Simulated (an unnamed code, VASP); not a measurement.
# InSe in two plane-wave programs

One calculation is typed for both programs; each brings its own data sets and cutoff. How far apart do they land?

Program: the unnamed code. Level of theory: plane waves, with VASP 6.6.1 beside it; single point at LDA. Results are calculated unless marked as measured.

The database entry behind the starting cell differs from later determinations by our own check (c about 1.7 % long), so it need not match the best structure at ambient conditions.

## 1. Starting point

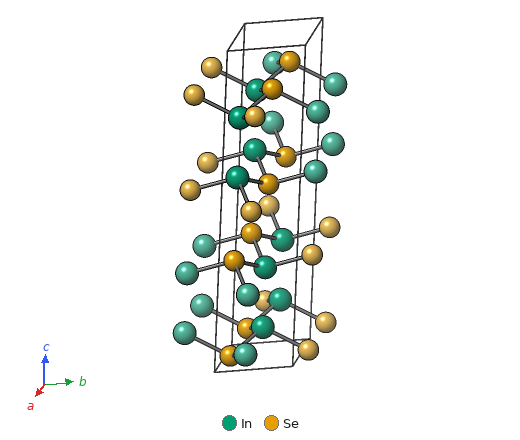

Start, viewed slightly off an axis; indium teal, selenium orange. 2×1×1 cells are drawn. Some periodic images of atoms are drawn too.

## 2. The unnamed code: single point, LDA

The unnamed code runs on its default PAW (the set named soft_2) files.

A single point gives forces, pressure and levels at one fixed geometry, so differences don't come from the geometry; what else differs is listed under the comparison.

The input, input.yaml:

```yaml
crystal:
  lattice:
    - [4.05, 0.0, 0.0]
    - [-2.025, 3.5074028853, 0.0]
    - [0.0, 0.0, 16.93]
  atoms:
    - { symbol: In, position: [0.6666666667, 0.3333333333, 0.843] }
    - { symbol: In, position: [0.3333333333, 0.6666666667, 0.343] }
    - { symbol: In, position: [0.6666666667, 0.3333333333, 0.657] }
    - { symbol: In, position: [0.3333333333, 0.6666666667, 0.157] }
    - { symbol: Se, position: [0.6666666667, 0.3333333333, 0.398] }
    - { symbol: Se, position: [0.3333333333, 0.6666666667, 0.898] }
    - { symbol: Se, position: [0.6666666667, 0.3333333333, 0.102] }
    - { symbol: Se, position: [0.3333333333, 0.6666666667, 0.602] }
hamiltonian:
  xc: lda
  pseudopotentials: { kind: paw }
kpoints:
  mp_grid: { grid: [9, 9, 2] }
scf:
  occupations: { method: gaussian, width: 0.01 }
  n_extra_bands: 6
output:
  forces: true
  stress: true
  eigenvalues: true
```

On the command line:

```
dft run input.yaml --threads 4 --pin off --max-ram 9216MiB --backend cpu --events-out ev --progress --plain --runs-dir out
```

Numbers of over 12 decimals in the logs are rounded to 6 here.

Log:

```text
scf.n_extra_bands = 6 over 58 filled bands (N_el = 116.0): the run solves 64 bands
Engine: dft, x86_64-unknown-linux-gnu
Pseudopotentials: kind: paw
Pseudopotential: In, paw, valence charge 13, recommended cutoff 420 eV (normal), In.paw
Pseudopotential: Se, paw, valence charge 16, recommended cutoff 420 eV (normal), Se.paw
Functional definition: SPW92
  exchange = slater_x
  correlation = pw_c
Crystal: 8 atoms, lattice volume = 240.490 Å³
Basis set: ecut = 420 eV, 4701 PW (Γ)
Bands: 64, of which v1, the nominal top of the filled ones, is band 58 counted from 1 (57 counted from 0)
Symmetry: 24 space group operations
Space group: P63/mmc (ITA 194), of the structure as read, at distance tolerance 6.2e-5 Å
k-points: 24 of 162
Non-local potential: In, projectors of the file, l = 0: 2, l = 1: 2, l = 2: 2, l = 3: 2
Non-local potential: Se, projectors of the file, l = 0: 2, l = 1: 2, l = 2: 3, l = 3: 1
PAW form: soft (Blöchl's): semilocal exchange-correlation on the pseudo side does not see the compensation charge
PAW frozen core: In, regenerated for the run's functional, and the local potential with it (the file was generated under x = pbe(κ = 0.804, μ = 0.219515), c = pbe(β = 0.066725))
PAW frozen core: Se, regenerated for the run's functional, and the local potential with it (the file was generated under x = pbe(κ = 0.804, μ = 0.219515), c = pbe(β = 0.066725))
PAW one-centre angular grid: In, 590 points (default); XC on 64 Gauss nodes
PAW one-centre angular grid: Se, 590 points (default); XC on 64 Gauss nodes
Initial density: superposition of atomic densities (neutral atoms: chi_scale 0, normalization atom), corrected by the library's trained network
Initial wavefunctions: pseudopotential atomic-orbital guess
Functional: x = slater, c = lda
SCF iter   1: F=—  HF=-43363.936067 eV  |F-HF|=—  |Δ(HF+E_count)|=         —  Δρ=6.60e-3  dr2=1.29e-1  ethr=1.77e-3  ⟨swp⟩=6.4  Hψ=6404  notcnv=0
preconditioner: auto → LDOS  [insulator: Δε(μ)=0.145 eV  Ē_g=12.889 eV  σ=0.010 eV  W_gap=0.83  n_scr=66 (ndim 8)  ℏωp=20.9 eV  f_vac=0.138  D(μ)=2.62/eV (n_scr^D=6)  ε∞_Penn≈3.6  β→1.0]
SCF iter   2: F=—  HF=-43363.924160 eV  |F-HF|=—  |Δ(HF+E_count)|=   1.19e-2  Δρ=4.48e-3  dr2=6.22e-2  ethr=1.12e-4  ⟨swp⟩=3.0  Hψ=2979  notcnv=0  defer=46
SCF iter   3: F=—  HF=-43363.901424 eV  |F-HF|=—  |Δ(HF+E_count)|=   2.27e-2  Δρ=7.08e-4  dr2=3.05e-3  ethr=5.36e-5  ⟨swp⟩=3.0  Hψ=2597  notcnv=0  defer=46
SCF iter   4: F=—  HF=-43363.900717 eV  |F-HF|=—  |Δ(HF+E_count)|=   7.06e-4  Δρ=2.27e-4  dr2=1.47e-4  ethr=2.63e-6  ⟨swp⟩=2.2  Hψ=2458  notcnv=0  defer=46
SCF iter   5: F=—  HF=-43363.900667 eV  |F-HF|=—  |Δ(HF+E_count)|=   5.03e-5  Δρ=5.34e-5  dr2=2.04e-5  ethr=1.26e-7  ⟨swp⟩=2.0  Hψ=2403  notcnv=0  defer=46
SCF iter   6: F=—  HF=-43363.900704 eV  |F-HF|=—  |Δ(HF+E_count)|=   3.69e-5  Δρ=1.45e-5  dr2=6.09e-7  ethr=1.76e-8  ⟨swp⟩=2.1  Hψ=2277  notcnv=0  defer=46
SCF iter   7: F=-43363.900704 eV  HF=-43363.900704 eV  |F-HF|=2.63e-8  |Δ(HF+E_count)|=   3.10e-8  Δρ=4.54e-6  dr2=3.92e-8  ethr=8.62e-11  ⟨swp⟩=10.0  Hψ=7072  notcnv=0
SCF 1 converged in 7 iterations: F = -43363.900704 eV  dr2 = 3.92e-8
  greatest PAW one-centre occupation: 1.000 electrons in one spin orbital (limit 2), on the Se atom at site 7 (counted from 0), in its partial waves of l = 2
SCF converged after 7 iterations
Free energy (F): -43363.900704 eV
Harris-Foulkes:  -43363.900704 eV  (|F-HF|=2.63e-8)
Internal energy: -43363.900573 eV  (E = F + TS)
E sigma→0 (E₀):  -43363.900638 eV
Entropy (-TS):   -0.000131 eV (-0.016 meV/atom)
Fermi energy:    7.059198 eV
--- Per-component energies (eV) ---
  E_band       = -1922.530433
  E_kinetic    = 1459.636319
  E_local      = -16675.738810  (includes V_loc(G=0)·N_el)
  E_nonlocal   = -876.291133
  E_hartree    = 7664.513727
  E_xc         = -1270.412907
  E_vxc        = -800.787903  (∫ρ·V_xc dr)
  E_paw        = -23369.433613  (= ΣΔE_a)
  E_vpaw       = -358.368433  (= ΣTr[D̂ρ^β])
  E_aug_tail   = -0.002294  (compensation charges beyond the density's cutoff)
  E_ewald      = -10306.179457
  E_core_change = 10.007595  (= ΣΔE_core)
  E_smearing   = -0.000131  (= −TS)
  E_closure    = 0.000000  (closes the sum)
  Σ components = -43363.900704   (vs F -43363.900704, Δ=0.00e0)
--- Forces (eV/Å), atoms counted from 1 ---
  atom   1  In    -0.00000000     0.00000000    -2.61153566
  atom   2  In    -0.00000000    -0.00000000    -2.61153566
  atom   3  In     0.00000000     0.00000000     2.61153566
  atom   4  In     0.00000000    -0.00000000     2.61153566
  atom   5  Se     0.00000000     0.00000000     1.63957829
  atom   6  Se    -0.00000000    -0.00000000     1.63957829
  atom   7  Se     0.00000000     0.00000000    -1.63957829
  atom   8  Se    -0.00000000    -0.00000000    -1.63957829
  max |Σ_I F_I| component: 4.44e-16 eV/Å
--- Stress (GPa, compression-positive) ---
        5.659290       0.000000       0.000000
        0.000000       5.659290       0.000000
        0.000000       0.000000      -1.262449
  P = ⅓ Tr σ = 3.3520 GPa (33.520 kbar)
--- Band table (eV; the first three rows and the last of 24) ---
  k-point 0: bands = [... 54 lower, 4.9092, 4.9092, 5.5847, 6.4595, 6.9464, 7.3176, 8.1544, 8.5064, ... 2 higher]
  k-point 1: bands = [... 54 lower, 4.8867, 4.8867, 5.9685, 5.9685, 7.2042, 7.2042, 8.3300, 8.3300, ... 2 higher]
  k-point 2: bands = [... 54 lower, 4.6780, 4.7525, 6.1096, 7.0524, 7.3544, 7.9113, 8.6129, 8.9329, ... 2 higher]
  k-point 23: bands = [... 54 lower, 4.4784, 4.4784, 5.7819, 5.7819, 9.2415, 9.2415, 9.3410, 9.3410, ... 2 higher]
```

It took 8.7 s on 4 threads of Intel Xeon Platinum 8259CL at 2.50GHz (Skylake/Cascade Lake), shared host; peak memory 0.9 GiB.

In the SCF lines HF is the Harris–Foulkes energy and dr2 the Hartree energy of the density residual, in eV; the loop may stop once dr2 is under the threshold and the program's other checks hold. Hψ counts applications of the Hamiltonian.

The run ends at a pressure of 3.35 GPa, with forces up to 2.6 eV/Å.

## 3. VASP: single point, LDA

The same cell, functional (in two slightly different forms), mesh and smearing now go to VASP, with its own data sets and cutoff.

Lines of VASP's logs that name or quote its potential files are left out.

The input, INCAR:

```
SYSTEM = InSe
PREC = Accurate
ENCUT = 400
EDIFF = 1E-07
NELM = 100
ISMEAR = 0
SIGMA = 0.01
LREAL = .FALSE.
ALGO = Normal
GGA = CA
NBANDS = 47
LORBIT = 11
LWAVE = .FALSE.
LCHARG = .FALSE.
KPAR = 4
```

The input, POSCAR:

```
InSe
1.0
    4.0500000000      0.0000000000      0.0000000000
   -2.0250000000      3.5074028853      0.0000000000
    0.0000000000      0.0000000000     16.9300000000
In Se
4 4
Direct
    0.6666666667      0.3333333333      0.8430000000
    0.3333333333      0.6666666667      0.3430000000
    0.6666666667      0.3333333333      0.6570000000
    0.3333333333      0.6666666667      0.1570000000
    0.6666666667      0.3333333333      0.3980000000
    0.3333333333      0.6666666667      0.8980000000
    0.6666666667      0.3333333333      0.1020000000
    0.3333333333      0.6666666667      0.6020000000
```

The input, KPOINTS:

```
Automatic mesh
0
Gamma
9 9 2
0 0 0
```

Potentials, in the order of the species: In_d and Se (PBE family, release 64).

On the command line:

```
mpirun -np 4 vasp_std
```

Log:

```text
[banner, memory and clock lines left out]
running    4 mpi-ranks, on    1 nodes
 distrk:  each k-point on    1 cores,    4 groups
 distr:  one band on    1 cores,    1 groups

 POSCAR found type information on POSCAR InSe
 POSCAR found :  2 types and       8 ions
|                                                                             |
|               ----> ADVICE to this user running VASP <----                  |
|                                                                             |
|     You enforced a specific xc type in the INCAR file but a different       |
|     [... a line on the potential file left out ...]
|     I HOPE YOU KNOW WHAT YOU ARE DOING!                                     |
|                                                                             |

 LDA part: xc-table for (Slater(with rela. corr.)+CA(PZ))
 , standard interpolation
 POSCAR, INCAR and KPOINTS ok, starting setup
 FFT: planning ... GRIDC
 FFT: planning ... GRID_SOFT
 FFT: planning ... GRID
 WAVECAR not read
 entering main loop
       N       E                     dE             d eps       ncg     rms          rms(c)
DAV:   1     0.715836718811E+03    0.71584E+03   -0.29464E+04  2263   0.150E+03
DAV:   2     0.719162389419E+02   -0.64392E+03   -0.62519E+03  2300   0.413E+02
DAV:   3    -0.269641392994E+02   -0.98880E+02   -0.96545E+02  2754   0.183E+02
DAV:   4    -0.329410399794E+02   -0.59769E+01   -0.59372E+01  2744   0.455E+01
DAV:   5    -0.331513078442E+02   -0.21027E+00   -0.21017E+00  2854   0.843E+00    0.124E+01
DAV:   6    -0.320347124741E+02    0.11166E+01   -0.19819E+00  2978   0.193E+01    0.619E+00
DAV:   7    -0.319014844145E+02    0.13323E+00   -0.11485E+00  3401   0.793E+00    0.161E+00
DAV:   8    -0.318933115754E+02    0.81728E-02   -0.16523E-01  3333   0.434E+00    0.119E+00
DAV:   9    -0.318941971250E+02   -0.88555E-03   -0.20085E-02  3155   0.691E-01    0.531E-01
DAV:  10    -0.318922301666E+02    0.19670E-02   -0.72553E-03  2941   0.124E+00    0.325E-01
DAV:  11    -0.318922915522E+02   -0.61386E-04   -0.13718E-03  2832   0.214E-01    0.631E-02
DAV:  12    -0.318922880250E+02    0.35272E-05   -0.66459E-05  3621   0.597E-02    0.562E-02
DAV:  13    -0.318922887188E+02   -0.69380E-06   -0.34218E-06  3295   0.135E-02    0.432E-02
DAV:  14    -0.318922839083E+02    0.48105E-05   -0.16846E-05  3340   0.316E-02    0.242E-02
DAV:  15    -0.318922839797E+02   -0.71314E-07   -0.13439E-06  2663   0.665E-03    0.159E-02
DAV:  16    -0.318922839438E+02    0.35824E-07   -0.49401E-08  1598   0.154E-03
   1 F= -.31892284E+02 E0= -.31892219E+02  d E =-.130868E-03
```

Parts of OUTCAR (step 3):

```text
ion  position               nearest neighbor table
   1  0.667  0.333  0.843-   6 2.52   6 2.52   6 2.52   3 3.15
   2  0.333  0.667  0.343-   5 2.52   5 2.52   5 2.52   4 3.15
   3  0.667  0.333  0.657-   8 2.52   8 2.52   8 2.52   1 3.15
   4  0.333  0.667  0.157-   7 2.52   7 2.52   7 2.52   2 3.15
   5  0.667  0.333  0.398-   2 2.52   2 2.52   2 2.52
   6  0.333  0.667  0.898-   1 2.52   1 2.52   1 2.52
   7  0.667  0.333  0.102-   4 2.52   4 2.52   4 2.52
   8  0.333  0.667  0.602-   3 2.52   3 2.52   3 2.52

  LATTYP: Found a hexagonal cell.
 ALAT       =     4.0500000000
 C/A-ratio  =     4.1802469136

 Subroutine GETGRP returns: Found 24 space group operations
 (whereof 12 operations were pure point group operations)

The static configuration has the point symmetry D_3d.
 The point group associated with its full space group is D_6h.

 Found     24 irreducible k-points:

   k-points           NKPTS =     24   k-points in BZ     NKDIM =     24   number of bands    NBANDS=     47

   dimension x,y,z NGX =    28 NGY =   28 NGZ =  112
   dimension x,y,z NGXF=    56 NGYF=   56 NGZF=  224

   ENCUT  =  400.0 eV  29.40 Ry    5.42 a.u.   6.60  6.60 27.61*2*pi/ulx,y,z

   NELECT =      76.0000    total number of electrons

 k-points in reciprocal lattice and weights: Automatic mesh
   0.00000000  0.00000000  0.00000000       0.006
   0.11111111  0.00000000  0.00000000       0.037
   0.22222222  0.00000000  0.00000000       0.037
   0.33333333  0.00000000  0.00000000       0.037
   0.44444444  0.00000000  0.00000000       0.037
   0.11111111  0.11111111  0.00000000       0.037
   0.22222222  0.11111111  0.00000000       0.074
   0.33333333  0.11111111  0.00000000       0.074
   0.44444444  0.11111111  0.00000000       0.037
[...]
0.33333333  0.22222222  0.50000000       0.074
   0.33333333  0.33333333  0.50000000       0.012

 average (electrostatic) potential at core
       1 -97.2699       2 -97.2699       3 -97.2699       4 -97.2699       5 -54.4396
       6 -54.4396       7 -54.4396       8 -54.4396

 E-fermi :   4.0033

 k-point     1 :       0.0000    0.0000    0.0000
  band No.  band energies     occupation
    ...
     35       1.8367      2.00000
     36       1.8367      2.00000
     37       2.5259      2.00000
     38       3.4119      2.00000
     39       3.8851      2.00000
     40       4.2516      0.00000
     41       5.0841      0.00000
     42       5.4371      0.00000
     43       7.6716      0.00000
     44       7.6716      0.00000
    ...

 k-point     2 :       0.1111    0.0000    0.0000
  band No.  band energies     occupation
    ...
     34       1.5627      2.00000
     35       1.6042      2.00000
     36       1.6790      2.00000
     37       3.0501      2.00000
     38       3.9965      1.66667
     39       4.3061      0.00000
     40       4.8516      0.00000
     41       5.5397      0.00000
     42       5.8645      0.00000
     43       7.2173      0.00000
    ...

 k-point     3 :       0.2222    0.0000    0.0000
  band No.  band energies     occupation
    ...
     34       1.2181      2.00000
     35       1.3173      2.00000
     36       1.3510      2.00000
     37       3.3712      2.00000
     38       3.7412      2.00000
     39       5.1892      0.00000
     40       5.3730      0.00000
     41       5.6088      0.00000
     42       5.9503      0.00000
     43       7.4095      0.00000
    ...

  Total        8.9422595      8.9422595     -1.7369883      0.0000000      0.0000000     -0.0000000
  in kB       59.5744738     59.5744738    -11.5720378      0.0000000      0.0000000     -0.0000000
  external PRESSURE =      35.8589700 kB  Pullay stress =       0.0000000 kB

  energy-cutoff  :      400.00
  volume of cell :      240.49
      direct lattice vectors                 reciprocal lattice vectors
     4.050000000  0.000000000  0.000000000     0.246913580  0.142555622  0.000000000
    -2.025000000  3.507402885  0.000000000     0.000000000  0.285111244  0.000000000
     0.000000000  0.000000000 16.930000000     0.000000000  0.000000000  0.059066745

 POSITION                                       TOTAL-FORCE (eV/Angst)
 -----------------------------------------------------------------------------------
      2.02500      1.16913     14.27199        -0.000000      0.000000     -2.653840
     -0.00000      2.33827      5.80699         0.000000     -0.000000     -2.653840
      2.02500      1.16913     11.12301        -0.000000      0.000000      2.653840
     -0.00000      2.33827      2.65801         0.000000     -0.000000      2.653840
      2.02500      1.16913      6.73814        -0.000000      0.000000      1.688304
     -0.00000      2.33827     15.20314        -0.000000      0.000000      1.688304
      2.02500      1.16913      1.72686         0.000000     -0.000000     -1.688304
     -0.00000      2.33827     10.19186        -0.000000     -0.000000     -1.688304
 -----------------------------------------------------------------------------------
    total drift:                               -0.000000     -0.000000      0.000000

  FREE ENERGIE OF THE ION-ELECTRON SYSTEM (eV)
  ---------------------------------------------------
  free  energy   TOTEN  =       -31.8922839438 eV

  energy  without entropy=      -31.8921530762  energy(sigma->0) =      -31.89221851

 total charge
# of ion       s       p       d       tot
------------------------------------------
    1        0.872   0.719   9.907  11.498
    2        0.872   0.719   9.907  11.498
    3        0.872   0.719   9.907  11.498
    4        0.872   0.719   9.907  11.498
    5        1.467   2.405   0.029   3.902
    6        1.467   2.405   0.029   3.902
    7        1.467   2.405   0.029   3.902
    8        1.467   2.405   0.029   3.902
--------------------------------------------------
tot          9.356  12.496  39.746  61.598

[... 3 further parts left out ...]
```

The run ends at a pressure of 3.59 GPa, with forces up to 2.7 eV/Å.

## 4. Differences

Known differences besides the PAW data sets themselves: the two LDA forms differ slightly; the data sets hold 116 valence electrons in the unnamed code (default PAW (the set named soft_2) files) and 76 in VASP; the cutoff is 420 eV in the unnamed code and 400 eV in VASP; the unnamed code makes its cores anew for this functional, VASP keeps those of its PBE data sets. Total energies have different zeros and are not compared.

Compared:

```
      quantity  unnamed  VASP  difference
pressure (GPa)    3.35  3.59       -0.23
```

Forces (eV/Å; atoms numbered as in POSCAR):

```
atom       unnamed x, y, z          VASP x, y, z
 In1  0.000, 0.000, -2.612  0.000, 0.000, -2.654
 In2  0.000, 0.000, -2.612  0.000, 0.000, -2.654
 In3   0.000, 0.000, 2.612   0.000, 0.000, 2.654
 In4   0.000, 0.000, 2.612   0.000, 0.000, 2.654
 Se5   0.000, 0.000, 1.640   0.000, 0.000, 1.688
 Se6   0.000, 0.000, 1.640   0.000, 0.000, 1.688
 Se7  0.000, 0.000, -1.640  0.000, 0.000, -1.688
 Se8  0.000, 0.000, -1.640  0.000, 0.000, -1.688
```

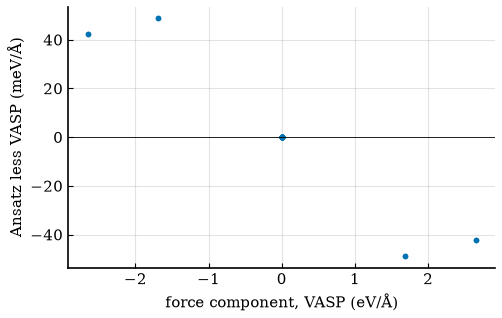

Difference of the force components against their size.

The forces differ by 26 meV/Å r.m.s., which is 2.1 % of the r.m.s. force of 1.28 eV/Å (both taken over all components).

## 5. Summary of results

```json
{"r.m.s. force difference (single point, LDA)": "2.1 % of the r.m.s. force"}
```

In words: The r.m.s. force difference is 2.1 % of the r.m.s. force (single point, LDA), within the 3 % picked in this series as the mark of a large difference. Differences of this kind measure data sets and numerical settings, not the functional's error against experiment.

[Lines on the potential files, build, host, timing and source positions are cut from VASP's logs without a mark.]

[Logs are printed without paths, hosts, clocks, repeated set-up lines and the standing remarks that a program may print on its own settings, such as how far it seeks lower states.]

[Hosts, paths, dates, database ids (printed as entryN), source tags and the programs' standing remarks are cut or masked in the printed files.]
